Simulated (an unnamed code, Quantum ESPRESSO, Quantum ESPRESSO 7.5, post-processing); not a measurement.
# Sr(100), 5 layers against a metal electrode

How does the Fermi level of Sr(100), 5 layers move as charge is added against a counter-electrode?

Main program and level: Quantum ESPRESSO 7.5; plane-wave DFT, LDA, GBRV ultrasoft pseudopotentials (geometry by the unnamed code with PAW datasets; geometry under PBE).

**What experiment says.**

For Sr (polycrystalline sample, no single face), “Anisotropic work function of elemental crystals” (2019, arxiv:1902.07811) quotes earlier work: work function, loosely compared (polycrystalline sample, no single face) 2.59 eV.

This is a report of a sequence of runs, with most program output left out.

## (1) The starting structure

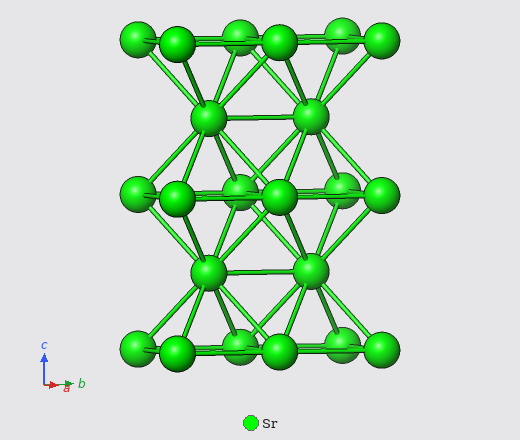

The cell as given, from the side, with the c axis up (strontium green). 1×2×1 cells are drawn. Some periodic images of atoms are drawn too.

The cell holds 5 atoms: 5 Sr. Cell: a = 4.299 Å, b = 4.299 Å, c = 27.160 Å, α = 90.0°, β = 90.0°, γ = 90.0°. It derives from Sr. Vacuum lies along c.

## (2) Relaxation with the unnamed code

A relaxation in the unnamed code fixes the structure of this slab for the runs on it.

Contents of input.yaml:

```yaml
crystal:
  lattice:
    - [4.2992092296, 0.0, 0.0]
    - [0.0, 4.2992092296, 0.0]
    - [0.0, 0.0, 27.16]
  atoms:
    - { symbol: Sr, position: [0.0, 0.0, 0.2761413844] }
    - { symbol: Sr, position: [0.5, 0.5, 0.3880706922] }
    - { symbol: Sr, position: [0.0, 0.0, 0.5] }
    - { symbol: Sr, position: [0.5, 0.5, 0.6119293078] }
    - { symbol: Sr, position: [0.0, 0.0, 0.7238586156] }
kpoints:
  mp_grid: { grid: [6, 6, 1] }
hamiltonian:
  xc: pbe
scf:
  occupations: { method: fermi_dirac, width: 0.1 }
  convergence: { dr2_threshold: 1.0e-08 }
efield:
  axis: 3
  dipole_correction: true
  ramp_position: 0.97
  ramp_width: 0.04
relax:
  f_tol: 0.01
  constraints: [{ sites: [0, 1, 2] }]
output:
  write_potential: true
  write_density: true
  volumetric_format: npy
```

Started as:

```bash
dft run input.yaml --threads 4 --pin off --max-ram 8192MiB --backend cpu --events-out ev --progress --plain --runs-dir out
```

It took 11 s on 4 threads of Arm Neoverse V2, shared host; peak memory 0.74 GiB; 41 s of CPU time.

Relaxation path:

| step | energy less that of the first step (eV) | largest force component (eV/Å) |
| --- | --- | --- |
| 1 | 0.0000 | 0.0768 |
| 2 | -0.0026 | 0.0515 |
| 3 | -0.0048 | 0.0025 |

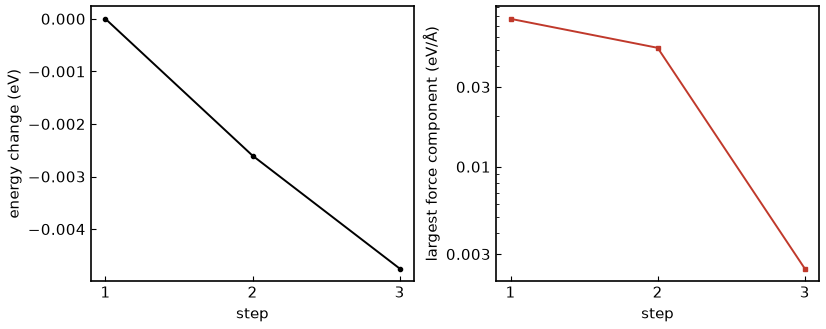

Energy and largest force along the relaxation.

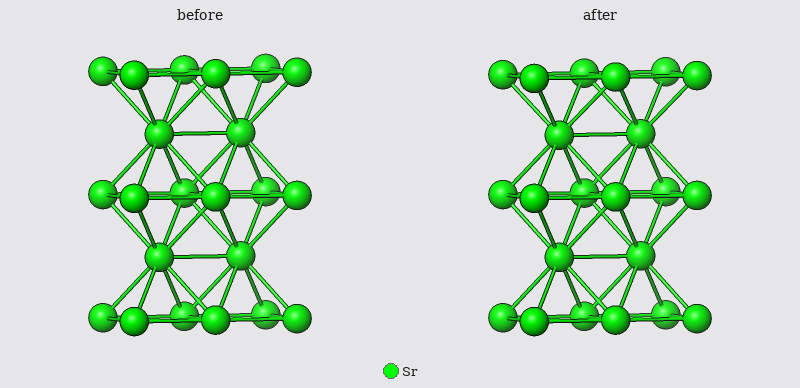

The structure before and after the relaxation, drawn at the same scale.

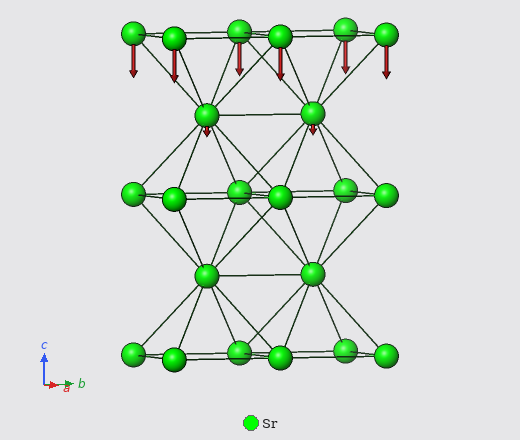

Displacements in the relaxation, exaggerated; the longest in the cell stands for 0.16 Å. 1×2×1 cells are drawn. Some periodic images of atoms are drawn too.

The atoms that moved most (Å):

| atom | dx | dy | dz | length |
| --- | --- | --- | --- | --- |
| Sr5 | 0.000 | 0.000 | -0.162 | 0.162 |
| Sr4 | 0.000 | 0.000 | -0.055 | 0.055 |

The relaxed structure:

```xyz
5
Lattice="4.2992 0.0000 0.0000 0.0000 4.2992 0.0000 0.0000 0.0000 27.1600" Properties=species:S:1:pos:R:3
Sr    0.0000    0.0000    7.5000
Sr    2.1496    2.1496   10.5400
Sr    0.0000    0.0000   13.5800
Sr    2.1496    2.1496   16.5648
Sr    0.0000    0.0000   19.4980
```

 Held were the atoms numbered 1, 2 and 3; the forces quoted are those on the free ones.

Read from the output:

- free energy: -17720.3975 eV
- energy at zero smearing: -17720.2760 eV
- smearing term TS: 0.2428 eV
- Fermi energy: 1.724 eV
- symmetry operations: 8
- work function of the upper face: 2.533 eV
- work function of the lower face: 2.549 eV
- dipole along the normal: 0.001648 e·Å

## (3) Ground state: charge -0.0554 e

ESM with bc3 puts vacuum below and a metal electrode at the cell's upper end, z = c/2, which holds the counter charge and sets the zero of potential. tot_charge counts missing electrons, so a negative value adds electrons. The energies and forces that the log prints for charged cells are not used here.

Level of this step: plane-wave DFT, LDA, GBRV ultrasoft pseudopotentials (Quantum ESPRESSO 7.5).

Contents of q0.in:

```
&control
  prefix = 'q0'
  outdir = './out'
  pseudo_dir = './pseudo'
  calculation = 'scf'
  tprnfor = .true.
/
&system
  ibrav = 0
  nat = 5
  ntyp = 1
  ecutwfc = 40
  ecutrho = 200
  occupations = 'smearing'
  smearing = 'mv'
  degauss = 0.02
  assume_isolated = 'esm'
  esm_bc = 'bc3'
  tot_charge = -0.0554
/
&electrons
  conv_thr = 1e-08
  mixing_beta = 0.4
  electron_maxstep = 120
  mixing_mode = 'local-TF'
/
ATOMIC_SPECIES
  Sr  87.6200  sr_lda_v1.uspp.F.UPF
CELL_PARAMETERS angstrom
  4.29920922960000 0.00000000000000 0.00000000000000
  0.00000000000000 4.29920922960000 0.00000000000000
  0.00000000000000 0.00000000000000 27.16000000000000
ATOMIC_POSITIONS crystal
  Sr  0.000000000000 0.000000000000 -0.165647098855
  Sr  0.500000000000 0.500000000000 -0.053717791055
  Sr  0.000000000000 0.000000000000 0.058211516745
  Sr  0.500000000000 0.500000000000 0.168108804200
  Sr  0.000000000000 0.000000000000 0.276103652610
K_POINTS automatic
  6 6 1 0 0 0
```

Started as:

```bash
OMP_NUM_THREADS=1 mpirun -n 4 pw.x -nk 2 -in q0.in > q0.out
```

Read from the output:

```
Fermi energy                                                   : -0.9165 eV
slope of the potential below                                   : -0.004957 eV/Å
vacuum line at the lower end of the cell, over the Fermi level : 2.681 eV
slope of the potential above                                   : -0.5336 eV/Å
vacuum line at the upper end of the cell, over the Fermi level : 0.9187 eV
```

The potential energy, planar mean oscillates, so the rows of the table below give means over windows of 3 Å about each position, cut where the curve ends. Its maxima inside the range that stand out by 2 % of the span (Å: eV): -2.9: 1.01, 0.1: 0.929, 3.1: 0.815, 6.0: 0.761, 10.3: 2.34. Its minima: -4.5: -12.5, -1.5: -12.1, 1.6: -12.1, 4.5: -12.0, 7.5: -12.4.

Electrostatic potential energy of an electron; zero at the Fermi level. Potential energy, planar mean against z; means over each step:

```
 z (Å)  potential energy, planar mean (eV)
-12.08                                2.68
 -9.08                                2.65
 -6.08                              -0.659
 -3.08                               -3.75
 -0.08                               -3.72
  2.92                               -3.97
  5.92                               -4.23
  8.92                               -1.42
 11.92                                1.75
```

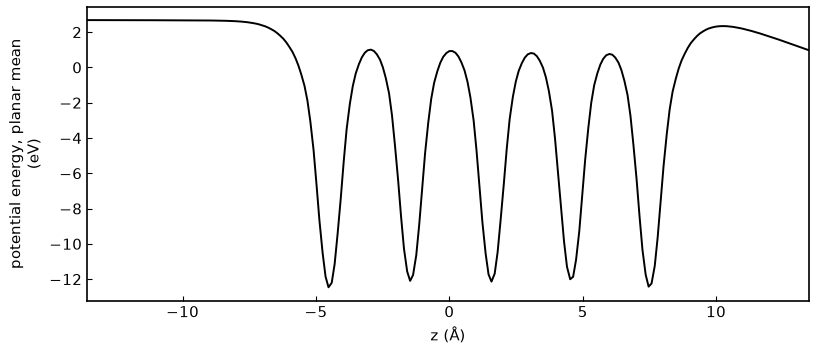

Potential energy, planar mean, plotted against z.

The run needed 48 iterations to bring the estimated error under 1e-08 Ry.

Inside the slab this potential holds the local part of the pseudopotentials, which can be repulsive at the nuclei; only its value in the vacuum has a meaning of its own.

Gauss's law asks for a slope of 180.95 q/A = -0.542 eV/Å in the gap; the run gives -0.534.

## (4) SCF with pw.x: charge -0.0277 e

The charge is stepped; where the run before has converged, its density is the start.

q1.in is the input of step 3 with these lines changed:

```diff
@@ -1,3 +1,3 @@
 &control
-  prefix = 'q0'
+  prefix = 'q1'
   outdir = './out'
@@ -18,3 +18,3 @@
   esm_bc = 'bc3'
-  tot_charge = -0.0554
+  tot_charge = -0.0277
 /
@@ -25,2 +25,3 @@
   mixing_mode = 'local-TF'
+  startingpot = 'file'
 /
```

Started as:

```bash
cp -r out/q0.save out/q1.save
OMP_NUM_THREADS=1 mpirun -n 4 pw.x -nk 2 -in q1.in > q1.out
```

Numbers from this step:

| Item | Value |
| --- | --- |
| Fermi energy | -1.718 eV |
| vacuum line at the lower end of the cell, over the Fermi level | 2.665 eV |
| slope of the potential above | -0.2676 eV/Å |
| vacuum line at the upper end of the cell, over the Fermi level | 1.719 eV |

The electrode's potential over the Fermi level goes from 0.919 to 1.719 eV, the far face's from 2.681 to 2.665 eV.

## (5) SCF with pw.x

q2.in is the input of step 4 with these lines changed:

```diff
@@ -1,3 +1,3 @@
 &control
-  prefix = 'q1'
+  prefix = 'q2'
   outdir = './out'
@@ -18,3 +18,3 @@
   esm_bc = 'bc3'
-  tot_charge = -0.0277
+  tot_charge = 0.0
 /
```

Started as:

```bash
cp -r out/q1.save out/q2.save
OMP_NUM_THREADS=1 mpirun -n 4 pw.x -nk 2 -in q2.in > q2.out
```

Read from the output:

```
Fermi energy                                                   : -2.640 eV
vacuum line at the lower end of the cell, over the Fermi level : 2.658 eV
slope of the potential above                                   : 0.001596 eV/Å
vacuum line at the upper end of the cell, over the Fermi level : 2.641 eV
```

The run needed 45 iterations to bring the estimated error under 1e-08 Ry.

The electrode's potential over the Fermi level goes from 1.719 to 2.641 eV, the far face's from 2.665 to 2.658 eV.

## (6) Self-consistent run: charge 0.0277 e

q3.in is the input of step 5 with these lines changed:

```diff
@@ -1,3 +1,3 @@
 &control
-  prefix = 'q2'
+  prefix = 'q3'
   outdir = './out'
@@ -18,3 +18,3 @@
   esm_bc = 'bc3'
-  tot_charge = 0.0
+  tot_charge = 0.0277
 /
```

Started as:

```bash
cp -r out/q2.save out/q3.save
OMP_NUM_THREADS=1 mpirun -n 4 pw.x -nk 2 -in q3.in > q3.out
```

Read from the output:

```
Fermi energy                                                   : -3.631 eV
vacuum line at the lower end of the cell, over the Fermi level : 2.655 eV
slope of the potential above                                   : 0.2717 eV/Å
vacuum line at the upper end of the cell, over the Fermi level : 3.631 eV
```

The electrode's potential over the Fermi level goes from 2.641 to 3.631 eV, the far face's from 2.658 to 2.655 eV.

## (7) Self-consistent run: charge 0.0554 e

q4.in is the input of step 6 with these lines changed:

```diff
@@ -1,3 +1,3 @@
 &control
-  prefix = 'q3'
+  prefix = 'q4'
   outdir = './out'
@@ -18,3 +18,3 @@
   esm_bc = 'bc3'
-  tot_charge = 0.0277
+  tot_charge = 0.0554
 /
```

Started as:

```bash
cp -r out/q3.save out/q4.save
OMP_NUM_THREADS=1 mpirun -n 4 pw.x -nk 2 -in q4.in > q4.out
```

This step gave:

```
Fermi energy                                                   : -4.673 eV
vacuum line at the lower end of the cell, over the Fermi level : 2.650 eV
slope of the potential above                                   : 0.5422 eV/Å
vacuum line at the upper end of the cell, over the Fermi level : 4.673 eV
```

The electrode's potential over the Fermi level goes from 3.631 to 4.673 eV, the far face's from 2.655 to 2.650 eV.

## (8) Ground state: charge 0.1109 e

q5.in is the input of step 7 with these lines changed:

```diff
@@ -1,3 +1,3 @@
 &control
-  prefix = 'q4'
+  prefix = 'q5'
   outdir = './out'
@@ -18,3 +18,3 @@
   esm_bc = 'bc3'
-  tot_charge = 0.0554
+  tot_charge = 0.1109
 /
```

Started as:

```bash
cp -r out/q4.save out/q5.save
OMP_NUM_THREADS=1 mpirun -n 4 pw.x -nk 2 -in q5.in > q5.out
```

This step gave:

* Fermi energy: -6.885 eV
* vacuum line at the lower end of the cell, over the Fermi level: 2.649 eV
* slope of the potential above: 1.085 eV/Å
* vacuum line at the upper end of the cell, over the Fermi level: 6.885 eV

The electrode's potential over the Fermi level goes from 4.673 to 6.885 eV, the far face's from 2.650 to 2.649 eV.

Gauss's law asks for a slope of 180.95 q/A = 1.086 eV/Å in the gap; the run gives 1.085.

Each curve counts from the Fermi level of its own run.

The potential energy (potential at -0.0554 e) oscillates, so the rows of the table below give means over windows of 3 Å about each position, cut where the curve ends. Its maxima inside the range that stand out by 2 % of the span (Å: eV): -2.9: 1.01, 0.1: 0.929, 3.1: 0.815, 6.0: 0.761, 10.3: 2.34. Its minima: -4.5: -12.5, -1.5: -12.1, 1.6: -12.1, 4.5: -12.0, 7.5: -12.4.

The runs together. Potential energy against z; means over each step:

```csv
z (Å),potential at -0.0554 e (eV),potential at -0.0277 e (eV),potential at 0 e (eV),potential at 0.0277 e (eV),potential at 0.0554 e (eV),potential at 0.1109 e (eV)
-12.08,2.68,2.66,2.66,2.65,2.65,2.65
-9.08,2.65,2.64,2.64,2.64,2.63,2.63
-6.08,-0.659,-0.660,-0.662,-0.663,-0.667,-0.666
-3.08,-3.75,-3.75,-3.75,-3.75,-3.76,-3.75
-0.08,-3.72,-3.72,-3.72,-3.72,-3.72,-3.72
2.92,-3.97,-3.97,-3.97,-3.96,-3.96,-3.96
5.92,-4.23,-4.23,-4.23,-4.22,-4.22,-4.20
8.92,-1.42,-1.44,-1.44,-1.42,-1.39,-1.30
11.92,1.75,2.13,2.62,3.17,3.76,5.08
```

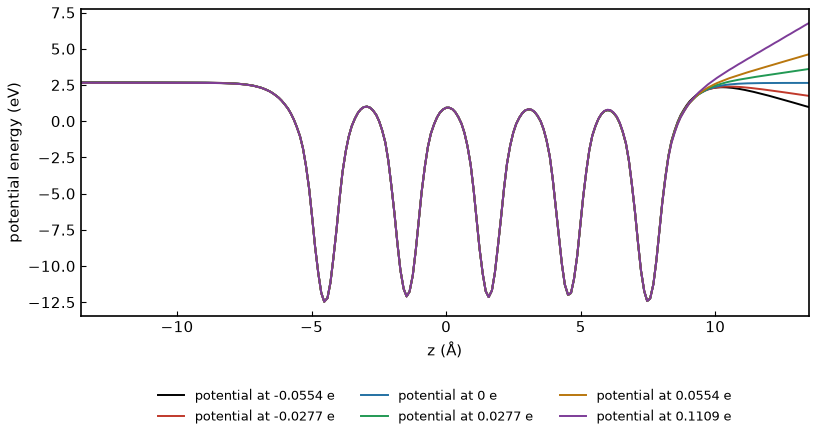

Potential energy, plotted against z.

## (9) Potential against charge, and the capacitance

Numbers from this step:

| Item | Value |
| --- | --- |
| mean capacitance (straight-line fit) | 2.396 μF/cm² |
| effective gap ε₀/C | 3.696 Å |

Electrode's potential less the Fermi level against charge of the slab:

```
charge of the slab (1e13 e/cm²)  electrode's potential less the Fermi level (eV)
                          -3.00                                            0.919
                          -1.50                                             1.72
                           0.00                                             2.64
                           1.50                                             3.63
                           3.00                                             4.67
                           6.00                                             6.89
```

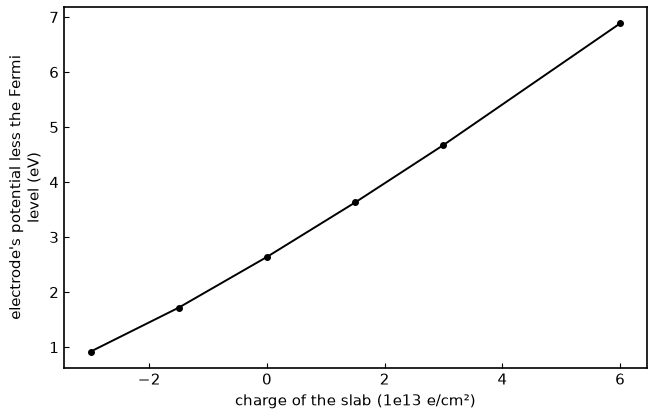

Electrode's potential less the Fermi level, plotted against charge of the slab.

Table of differential capacitance by charge of the slab:

```csv
charge of the slab (1e13 e/cm²),differential capacitance (μF/cm²)
-2.25,3.00
-0.75,2.60
0.75,2.42
2.25,2.30
4.50,2.18
```

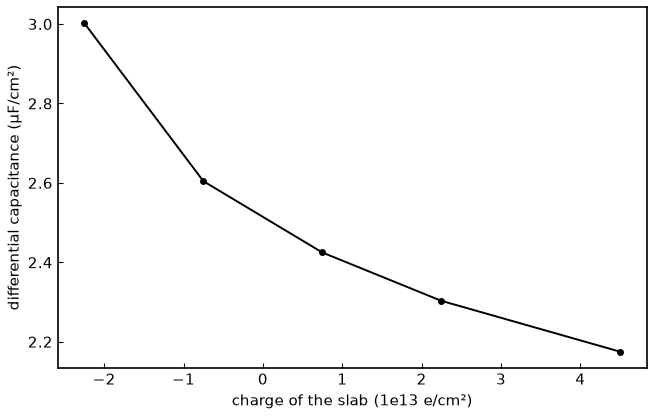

Differential capacitance, plotted against charge of the slab.

## (10) SCF with pw.x: constant Fermi level -3.0 eV

GC-SCF turns the question round: the Fermi level is set (gcscf_mu, against the electrode) and the charge is found.

mu0.in is the input of step 8 with these lines changed:

```diff
@@ -1,3 +1,3 @@
 &control
-  prefix = 'q5'
+  prefix = 'mu0'
   outdir = './out'
@@ -18,10 +18,14 @@
   esm_bc = 'bc3'
-  tot_charge = 0.1109
+  lgcscf = .true.
+  gcscf_mu = -3.0
+  gcscf_conv_thr = 0.001
 /
 &electrons
-  conv_thr = 1e-08
-  mixing_beta = 0.4
-  electron_maxstep = 120
-  mixing_mode = 'local-TF'
-  startingpot = 'file'
+  conv_thr = 1e-09
+  mixing_beta = 0.2
+  electron_maxstep = 160
+  mixing_mode = 'TF'
+  diagonalization = 'rmm-davidson'
+  diago_rmm_conv = .false.
+  diago_full_acc = .true.
 /
```

Started as:

```bash
OMP_NUM_THREADS=1 mpirun -n 4 pw.x -nk 2 -in mu0.in > mu0.out
```

This step gave:

| Property | Result |
| --- | --- |
| Fermi energy | -3.000 eV |
| charge found by GC-SCF | 0.01027 e |
| vacuum line at the lower end of the cell, over the Fermi level | 2.663 eV |
| slope of the potential above | 0.1017 eV/Å |
| vacuum line at the upper end of the cell, over the Fermi level | 3.000 eV |

The potential energy, planar mean oscillates, so the rows of the table below give means over windows of 2.95 Å about each position, cut where the curve ends. Its maxima inside the range that stand out by 2 % of the span (Å: eV): -2.9: 1.01, 0.1: 0.933, 3.1: 0.819, 6.0: 0.764. Its minima: -4.5: -12.5, -1.5: -12.1, 1.6: -12.1, 4.5: -12.0, 7.5: -12.4.

Electrostatic potential energy of an electron; zero at the Fermi level. The potential energy, planar mean by z; means over each step:

```csv
z (Å),"potential energy, planar mean (eV)"
-12.11,2.66
-9.16,2.65
-6.21,0.00870
-3.26,-3.70
-0.31,-3.67
2.64,-3.90
5.59,-4.03
8.54,-2.99
11.49,2.75
```

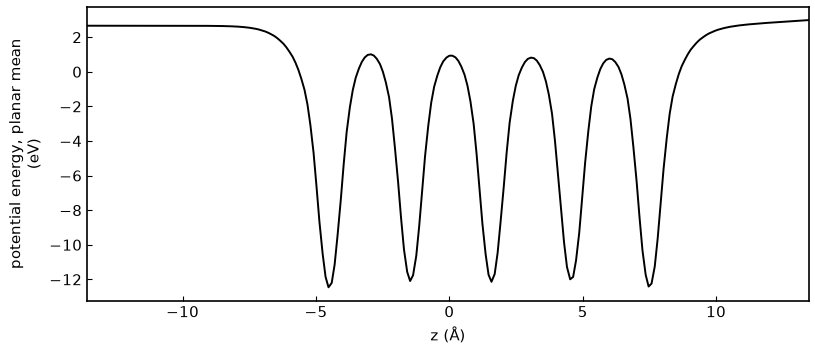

Potential energy, planar mean, plotted against z.

Gauss's law asks for a slope of 180.95 q/A = 0.101 eV/Å in the gap; the run gives 0.102.

(Part 1 of 2 ends here.)

[Logs are printed without paths, hosts, clocks, repeated set-up lines and the standing remarks that a program may print on its own settings, such as how far it seeks lower states.]

[Hosts, paths, dates, database ids (printed as entryN), source tags and the programs' standing remarks are cut or masked in the printed files.]

[Maps of the electrostatic potential energy from the unnamed code leave out the sawtooth potential of an applied field or a dipole correction, so their vacuum need not be flat; planar profiles and work functions include it.]
